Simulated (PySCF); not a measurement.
**C2H3F (SMILES C=CF), step by step**

Aim: a saddle-point search (HF-D3(BJ)/6-311G*), then the harmonic vibrations, then a reaction path (HF-D3(BJ)/6-311G*), then a single-point energy (HF-D3(BJ)/6-311G*), then the energy (CCSD(T)/DZVP), then a single-point energy of C2H3F. The job is set up through a Python script.

The results are computed with PySCF 2.14.0.

**Experimental background.**

From NIST CCCBDB, for the gas: dipole moment 1.43 D.

The results are compared with them further down.

## Step 1: The molecule

C2H3F: 6 atoms, total charge 0, spin state singlet. As SMILES, `C=CF`. The run starts from this shape.

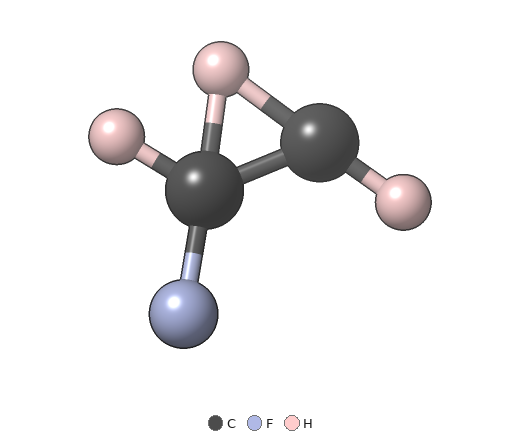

Viewed from a chosen angle; carbon dark grey, fluorine light blue, hydrogen pink.

## Step 2: A transition-state search at HF-D3(BJ)/6-311G(d) (density fitting with cc-pvtz-jkfit) (run 1)

run.py

```python
from pyscf import gto
from pyscf.geomopt.geometric_solver import kernel as optimise

molecule = gto.M(
    atom='''
C     -0.536200     0.076400    -0.442800
C      0.490000    -0.016300     0.376600
F      0.966200    -1.192400     0.795500
H     -1.043900    -0.803300    -0.816600
H      0.057000     1.144578    -0.007327
H      1.046100     0.817400     0.790700
''',
    spin=0,
    verbose=3,
    basis='6-311g*',
    max_memory=1860,
)

mf = molecule.RHF()
mf = mf.density_fit(auxbasis='cc-pvtz-jkfit')
mf.disp = 'd3bj'
converged, mol_eq = optimise(mf, maxsteps=60, transition=True, hessian=True)
print('converged:', converged)
print(mol_eq.tostring())

mf.reset(mol_eq)
molecule = mol_eq
mf.kernel()
e_tot = mf.e_tot
print('E(%s) = %.9f' % ('HF', e_tot))
```

Run with:

```
$ OMP_NUM_THREADS=1 python run.py
```

Standard output:

```text
converged SCF energy = -176.774512980213

WARN: DFTD3 does not support analytical Hessian, using finite difference

WARN: Mole.unit (angstrom) is changed to Bohr

[... 77 lines left out ...]
Note: Free energy does not include contribution from imaginary mode(s)
[... 96 lines left out ...]
converged SCF energy = -176.780158032465
[... 191 lines left out ...]
converged SCF energy = -176.699590784298
[... 192 lines left out ...]
converged SCF energy = -176.705619122351
[... 191 lines left out ...]
converged SCF energy = -176.72089970743
[... 191 lines left out ...]
converged SCF energy = -176.732394769725
[... 194 lines left out ...]
converged SCF energy = -176.733929611037
[... 182 lines left out ...]
Converged! =D
[... 1 line left out ...]
converged: True
C          -0.80360804        0.11820274       -0.43523262
C           0.26859646       -0.19426974        0.15424968
F           1.13777250       -1.08078233        0.55690584
H          -1.41197257       -0.64759134       -0.88085821
H           1.09483749        0.95600032        0.30684889
H           0.69339907        0.87484351        0.99403864
converged SCF energy = -176.734007727645
E(HF) = -176.734007728
```

Run time: 74 s. Hardware: 1 thread of Intel Xeon at 2.50GHz (Skylake/Cascade Lake), shared host; peak memory 0.35 GiB.

Steps, from the record of the run:

```csv
step,energy from the first frame kept (eV),largest force (eV/Å)
0,0.0000,7.5767
3,-0.1868,7.6902
6,0.3868,7.7375
9,1.9065,6.3409
12,2.0387,2.4901
15,1.8633,1.2295
18,1.8764,0.8178
21,1.8593,0.2717
24,1.6890,0.9193
27,1.4692,1.3712
30,1.3508,1.2279
33,1.1531,1.6298
36,1.1461,0.5834
39,1.1075,0.2606
42,1.1067,0.2436
45,1.1028,0.0701
48,1.1023,0.0324
51,1.1022,0.0027
```

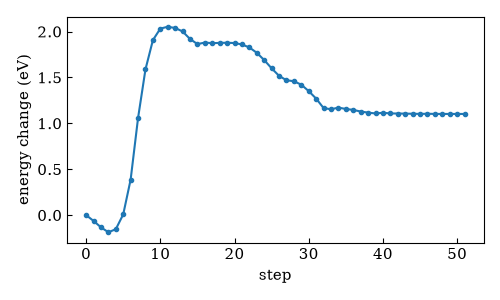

Energy along the run.

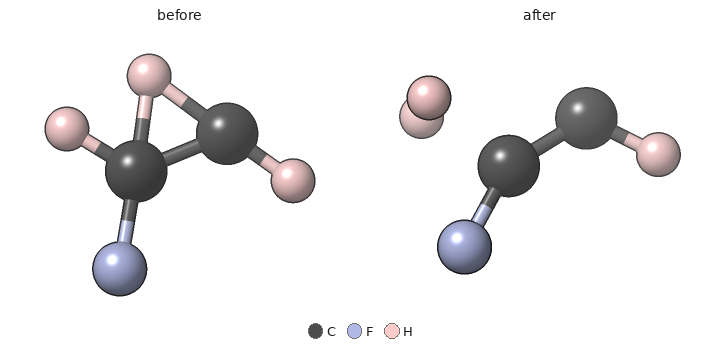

Before and after, at one scale.

After the run. Bond lengths: C1–C2 1.263 Å, C2–F3 1.305 Å, C1–H4 1.075 Å, H5–H6 0.800 Å. Angles: C1–C2–F3 151.3°, C2–C1–H4 119.9°.

## Step 3: The harmonic vibrations at HF-D3(BJ)/6-311G(d) (density fitting with cc-pvtz-jkfit) (run 2)

run.py

```python
import numpy
from pyscf import gto, scf, symm
from pyscf.hessian import thermo

molecule = gto.Mole()
molecule.atom = '''
C     -1.141747     0.558093    -0.600924
C     -0.069543     0.245620    -0.011441
F      0.799633    -0.640892     0.391215
H     -1.750112    -0.207701    -1.046549
H      0.756657     1.395881     0.141228
H      0.355219     1.314725     0.828418
'''
molecule.verbose = 4
molecule.basis = '6-311g*'
molecule.max_memory = 1860
molecule.build()

calc0 = scf.RHF(molecule)
calc0 = calc0.density_fit(auxbasis='cc-pvtz-jkfit')
calc0.disp = 'd3bj'
calc0.kernel()

e_tot = calc0.e_tot
print('E(%s) = %.9f' % ('HF', e_tot))
hess = calc0.Hessian().kernel()
modes = thermo.harmonic_analysis(molecule, hess)
print('frequencies (1/cm)', numpy.round(modes['freq_wavenumber'], 1))
symm.geom.TOLERANCE = 1e-3  # for the symmetry number
th = thermo.thermo(calc0, modes['freq_au'], 1200, 101325)
thermo.dump_thermo(molecule, th)
```

Run with:

```
$ OMP_NUM_THREADS=1 python run.py
```

Standard output:

```text
PySCF version 2.14.0

[... 65 lines left out ...]
converged SCF energy = -176.73400772797
[... 4 lines left out ...]
WARN: DFTD3 does not support analytical Hessian, using finite difference
[... 1 line left out ...]
WARN: Mole.unit (angstrom) is changed to Bohr
[... 266 lines left out ...]
Gibbs free energy [Eh] -176.82980
```

It took 17 s on 1 thread of Intel Xeon at 2.50GHz (Skylake/Cascade Lake), shared host; peak memory 0.34 GiB.

## Step 4: The intrinsic reaction coordinate at HF-D3(BJ)/6-311G(d) (density fitting with cc-pvtz-jkfit, path step 0.1 bohr*amu^0.5) (run 3)

run.py

```python
import numpy
from pyscf import gto, scf
from pyscf.hessian import thermo

mol = gto.M(
    atom='''
C       -0.803608       0.118203      -0.435233
C        0.268596      -0.194270       0.154250
F        1.137772      -1.080782       0.556906
H       -1.411973      -0.647591      -0.880858
H        1.094837       0.956000       0.306849
H        0.693399       0.874844       0.994039
''',
    basis='6-311g*',
    max_memory=1860,
    verbose=3,
)

mf = scf.RHF(mol)
mf = mf.density_fit(auxbasis='cc-pvtz-jkfit')
mf.disp = 'd3bj'
mf.kernel()
modes = thermo.harmonic_analysis(mol, mf.Hessian().kernel())
print('lowest modes (1/cm)', numpy.round(modes['freq_wavenumber'][:3], 1))
w = numpy.sqrt(mol.atom_mass_list(isotope_avg=True))[:, None]
mode = modes['norm_mode'][0] * w
mode /= numpy.linalg.norm(mode)
scanner = mf.nuc_grad_method().as_scanner()
x_ts, e_ts, ds = mol.atom_coords() * w, mf.e_tot, 0.1  # mass-weighted, bohr amu^1/2
path = []
for sign in (1, -1):
    x, e_old = x_ts + sign * ds * mode, e_ts
    for k in range(1, 21):
        e, g = scanner(mol.set_geom_(x / w, unit='bohr', inplace=False))
        if e > e_old:
            break
        path.append((sign * k * ds, e, x / w, g))
        d1 = -g / w / numpy.linalg.norm(g / w)
        g2 = scanner(mol.set_geom_((x + 0.5 * ds * d1) / w, unit='bohr', inplace=False))[1] / w  # midpoint rule
        x, e_old = x - ds * g2 / numpy.linalg.norm(g2), e
path.sort(key=lambda p: p[0])
print('s (bohr amu^1/2)   E - E(TS) (kcal/mol)')
for s, e, x, g in path:
    print('%7.2f %10.3f' % (s, (e - e_ts) * 627.5095))
for s, e, x, g in (path[0], path[-1]):
    print('end at s = %.2f' % s)
    print(mol.set_geom_(x, unit='bohr', inplace=False).tostring())
```

Run with:

```
$ OMP_NUM_THREADS=1 python run.py
```

Standard output:

```text
converged SCF energy = -176.734007727562

WARN: DFTD3 does not support analytical Hessian, using finite difference

WARN: Mole.unit (angstrom) is changed to Bohr

lowest modes (1/cm) [  0. +1284.5j 459.    +0.j  608.3   +0.j ]

WARN: Mole.unit (angstrom) is changed to bohr

[... 39 lines left out ...]
converged SCF energy = -176.735816870516
[... 127 lines left out ...]
WARN: Mole.unit (angstrom) is changed to bohr
[... 118 lines left out ...]
converged SCF energy = -176.76531282164
[... 127 lines left out ...]
WARN: Mole.unit (angstrom) is changed to bohr
[... 118 lines left out ...]
converged SCF energy = -176.734600583368
[... 127 lines left out ...]
WARN: Mole.unit (angstrom) is changed to bohr
[... 118 lines left out ...]
converged SCF energy = -176.773099741848
[... 127 lines left out ...]
WARN: Mole.unit (angstrom) is changed to bohr
[... 118 lines left out ...]
converged SCF energy = -176.826280044073
[... 17 lines left out ...]
WARN: Mole.unit (angstrom) is changed to bohr

C          -0.84948375        0.11372506       -0.46251566
C           0.35683460       -0.07143161        0.22022674
F           1.13444710       -1.11714997        0.55068442
H          -1.34631230       -0.76803726       -0.85694091
H           1.02370225        0.69078381       -0.19012293
H           0.25675759        0.53561168        1.12328965
end at s = 2.00

WARN: Mole.unit (angstrom) is changed to bohr

C          -0.77299390        0.08331460       -0.42143670
C           0.20688527       -0.31585901        0.10378464
F           1.13730478       -1.04144681        0.56129987
H          -1.62229328       -0.25138867       -0.95691616
H           1.36596356        1.31467875        0.56247639
H           1.01193593        1.24312198        1.16859237
```

It took 83 s on 1 thread of Intel Xeon at 2.50GHz (Skylake/Cascade Lake), shared host; peak memory 0.34 GiB.

Steps, from the record of the run:

```csv
step,energy from the first frame kept (eV),largest force (eV/Å)
0,0.0000,4.2569
2,0.2358,5.0222
4,0.5273,5.6017
6,0.8618,5.9495
8,1.2187,6.0177
10,1.5720,5.7515
12,1.8949,5.0894
14,2.1626,3.9674
16,2.3521,2.2362
18,2.4436,0.6850
20,2.4524,0.6534
22,2.4109,2.2212
24,2.2653,2.6827
26,2.1023,3.0683
28,1.9135,3.2355
30,1.7120,3.2361
32,1.5067,3.1244
34,1.3037,2.9469
36,1.1077,2.7369
38,0.9224,2.5157
39,0.8347,2.4047
```

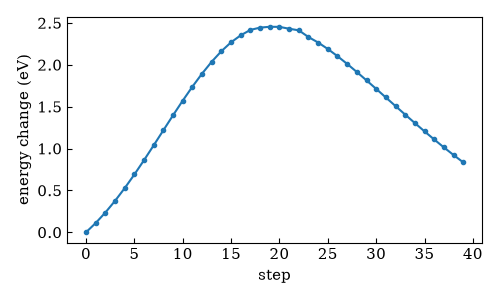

Energy along the run.

## Step 5: The energy at HF-D3(BJ)/6-311G(d) (density fitting with cc-pvtz-jkfit) (run 4)

input.py

```python
from pyscf import gto, scf

molecule = gto.M(
    atom='''
C     -0.536200     0.076400    -0.442800
C      0.490000    -0.016300     0.376600
F      0.966200    -1.192400     0.795500
H     -1.043900    -0.803300    -0.816600
H     -0.880200     1.054100    -0.749700
H      1.046100     0.817400     0.790700
''',
    basis='6-311g*',
    charge=0,
    verbose=4,
    spin=0,
    max_memory=1860,
)

mf = scf.RHF(molecule)
mf = mf.density_fit(auxbasis='cc-pvtz-jkfit')
mf.disp = 'd3bj'
mf.kernel()

etot = mf.e_tot
print('E = %.10f Eh' % etot)
```

Run with:

```
$ OMP_NUM_THREADS=1 python input.py
```

Standard output:

```text
PySCF version 2.14.0

[... 63 lines left out ...]
converged SCF energy = -176.951234281224
E = -176.9512342812 Eh
```

Run time: 2 s. Hardware: 1 thread of Intel Xeon at 2.50GHz (Skylake/Cascade Lake), shared host; peak memory 0.13 GiB.

## Step 6: The energy at CCSD(T)/DZVP (run 5)

geometry.xyz

```xyz
6
C2H3F
C     -0.803608     0.118203    -0.435233
C      0.268596    -0.194270     0.154250
F      1.137772    -1.080782     0.556906
H     -1.411973    -0.647591    -0.880858
H      1.094837     0.956000     0.306849
H      0.693399     0.874844     0.994039
```

input.py

```python
from pyscf import gto, cc

mol = gto.M(
    atom='geometry.xyz',
    max_memory=1860,
    spin=0,
    verbose=4,
    basis='dzvp',
)

mf = mol.RHF()
mf.kernel()

mycc = cc.CCSD(mf)
mycc.kernel()
e_t = mycc.ccsd_t()
etot = mycc.e_tot + e_t
print('E(%s) = %.9f' % ('CCSD(T)', etot))
mf.analyze()
```

Run with:

```
$ OMP_NUM_THREADS=1 python input.py
```

Standard output:

```text
PySCF version 2.14.0

[... 62 lines left out ...]
converged SCF energy = -176.670425506908
[... 36 lines left out ...]
Two-electron Coulomb Energy =          153.095766568748900
[... 8 lines left out ...]
MO #6   energy= -0.87588761093395  occ= 2
[... 6 lines left out ...]
MO #13  energy= 0.131324943994518  occ= 0
[... 6 lines left out ...]
MO #20  energy= 0.455965855840522  occ= 0
[... 6 lines left out ...]
MO #27  energy= 0.969236937988602  occ= 0
[... 6 lines left out ...]
MO #34  energy= 1.47348305582395   occ= 0
[... 6 lines left out ...]
MO #41  energy= 2.2731201412916    occ= 0
[... 6 lines left out ...]
MO #48  energy= 3.36618667595897   occ= 0
[... 57 lines left out ...]
Dipole moment(X, Y, Z, Debye):  1.58265,  0.16468,  0.94377
```

Run time: 6.9 s. Hardware: 1 thread of Intel Xeon at 2.50GHz (Skylake/Cascade Lake), shared host; peak memory 0.17 GiB.

## Step 7: A single-point energy at CCSD(T)/DZVP (run 6)

start.xyz

```xyz
6
C2H3F
C     -0.536200     0.076400    -0.442800
C      0.490000    -0.016300     0.376600
F      0.966200    -1.192400     0.795500
H     -1.043900    -0.803300    -0.816600
H     -0.880200     1.054100    -0.749700
H      1.046100     0.817400     0.790700
```

calc.py

```python
from pyscf import gto, scf, cc

mol = gto.M(
    atom='start.xyz',
    max_memory=1860,
    verbose=4,
    symmetry=True,
    basis='dzvp',
)

hf = scf.RHF(mol)
hf.kernel()

mycc = cc.CCSD(hf)
mycc.kernel()
e_t = mycc.ccsd_t()
energy = mycc.e_tot + e_t
print(f'total energy: {energy:.8f} hartree')
dip = hf.dip_moment()
pop, q = hf.mulliken_pop()
```

Run with:

```
$ OMP_NUM_THREADS=1 python calc.py
```

Standard output:

```text
PySCF version 2.14.0

[... 66 lines left out ...]
converged SCF energy = -176.891101205265
[... 11 lines left out ...]
Init t2, MP2 energy = -177.313679431069  E_corr(MP2) -0.422578225804114
[... 10 lines left out ...]
CCSD converged
[... 2 lines left out ...]
total energy: -177.34858199 hartree
Dipole moment(X, Y, Z, Debye): -0.49943,  1.53382, -0.44933
[... 55 lines left out ...]
charge of    5H =      0.21974
```

Wall time 6 s (1 thread of Intel Xeon at 2.50GHz (Skylake/Cascade Lake), shared host); peak memory 0.16 GiB.

## Step 8: Summary of results

```
                                                  quantity                   value
         run 1, HF-D3(BJ)/6-311G*: total energy at the end           -176.73401 Eh
                   run 1, HF-D3(BJ)/6-311G*: dipole moment                  1.82 D
                     run 1, HF-D3(BJ)/6-311G*: HOMO energy                -9.82 eV
                     run 1, HF-D3(BJ)/6-311G*: LUMO energy                 3.18 eV
                   run 1, HF-D3(BJ)/6-311G*: HOMO–LUMO gap                13.00 eV
               run 1, HF-D3(BJ)/6-311G*: dispersion energy           -67.14 kJ/mol
      run 2, HF-D3(BJ)/6-311G*: lowest harmonic wavenumber  1284i cm⁻¹ (imaginary)
     run 2, HF-D3(BJ)/6-311G*: highest harmonic wavenumber               3509 cm⁻¹
      run 3, HF-D3(BJ)/6-311G*: energy at the saddle point           -176.73401 Eh
                    run 4, HF-D3(BJ)/6-311G*: total energy           -176.95123 Eh
                   run 4, HF-D3(BJ)/6-311G*: dipole moment                  1.66 D
                     run 4, HF-D3(BJ)/6-311G*: HOMO energy               -10.44 eV
                     run 4, HF-D3(BJ)/6-311G*: LUMO energy                 4.55 eV
                   run 4, HF-D3(BJ)/6-311G*: HOMO–LUMO gap                14.99 eV
               run 4, HF-D3(BJ)/6-311G*: dispersion energy           -65.48 kJ/mol
                         run 5, CCSD(T)/DZVP: total energy           -177.14214 Eh
 run 5, CCSD(T)/DZVP: dipole moment (Hartree–Fock density)                  1.85 D
  run 5, CCSD(T)/DZVP: HOMO energy (Hartree–Fock orbitals)                -9.92 eV
  run 5, CCSD(T)/DZVP: LUMO energy (Hartree–Fock orbitals)                 3.57 eV
run 5, CCSD(T)/DZVP: HOMO–LUMO gap (Hartree–Fock orbitals)                13.50 eV
                   run 5, CCSD(T)/DZVP: correlation energy              -471.7 mEh
                       run 5, CCSD(T)/DZVP: (T) correction              -15.43 mEh
                        run 5, CCSD(T)/DZVP: T1 diagnostic                   0.022
                         run 6, CCSD(T)/DZVP: total energy           -177.34858 Eh
 run 6, CCSD(T)/DZVP: dipole moment (Hartree–Fock density)                  1.67 D
  run 6, CCSD(T)/DZVP: HOMO energy (Hartree–Fock orbitals)               -10.55 eV
```

**Reading.** Mulliken charges (run 1, HF-D3(BJ)/6-311G*) run from -0.35 on C1 to +0.24 on H4. 1 mode is imaginary (lowest 1284i cm⁻¹): a first-order saddle point. Mulliken charges (run 4, HF-D3(BJ)/6-311G*) run from -0.54 on C1 to +0.25 on H4. At HF-D3(BJ)/6-311G*: The measured dipole moment is 1.43 D (NIST CCCBDB); the computed value is 0.23 D (16 %) too high. The T1 diagnostic (run 5, CCSD(T)/DZVP) of 0.022 is above the customary mark for such species, so a single reference may not serve. Mulliken charges (run 5, CCSD(T)/DZVP) of the mean-field density run from -0.42 on C1 to +0.22 on H4.
